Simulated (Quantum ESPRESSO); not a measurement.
# CaO: how the functional changes the phonons

Lime (CaO), cubic, space group Fm3̄m (No. 225). Each set was computed in Quantum ESPRESSO at the lattice constants that its functional gives at zero pressure. Both runs share their settings: phonons by linear response on a 4 × 4 × 4 mesh of wavevectors (a plane-wave cutoff of 1252 eV and 8 × 8 × 8 k-points).

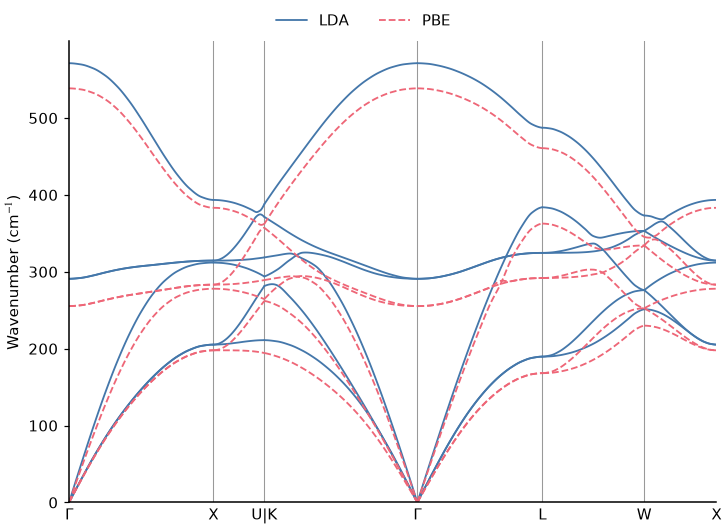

| functional | lattice constants | highest frequency on the path |
| --- | --- | --- |
| LDA | a = 4.704 Å | 571 cm⁻¹ |
| PBE | a = 4.827 Å | 539 cm⁻¹ |

LDA has the smaller cell and the higher top frequency, PBE the larger cell and the lower: 8.0 % more volume goes with a top frequency 5.7 % lower. At X the lowest branch lies at 205 cm⁻¹ (LDA) and 198 cm⁻¹ (PBE).

Measured cost of this study's runs, whether or not they are used above (CaO, 2 atoms, k-mesh 8×8×8, cutoff 92 Ry), on shared hosts:

| program | run | level | q-mesh | hardware | wall time |
| --- | --- | --- | --- | --- | --- |
| Quantum ESPRESSO's pw.x | SCF | LDA | – | 4 MPI ranks of Arm Neoverse V2 | 5.9 s |
| Quantum ESPRESSO's ph.x | phonons by linear response | LDA | 4×4×4 | 4 MPI ranks of Arm Neoverse V2 | 26 min |
| Quantum ESPRESSO's matdyn.x | phonon dispersion | LDA | 4×4×4 | 1 thread of Arm Neoverse V2 | 0.47 s |
| Quantum ESPRESSO's pw.x | SCF | PBE | – | 4 MPI ranks of Arm Neoverse V2 | 6.3 s |
| Quantum ESPRESSO's ph.x | phonons by linear response | PBE | 4×4×4 | 4 MPI ranks of Arm Neoverse V2 | 29 min |
| Quantum ESPRESSO's matdyn.x | phonon dispersion | PBE | 4×4×4 | 1 thread of Arm Neoverse V2 | 0.48 s |

Each time is that of one step. Some steps read the files of earlier runs, which need not all be listed here.

[This study's Quantum ESPRESSO runs used version 7.5.]
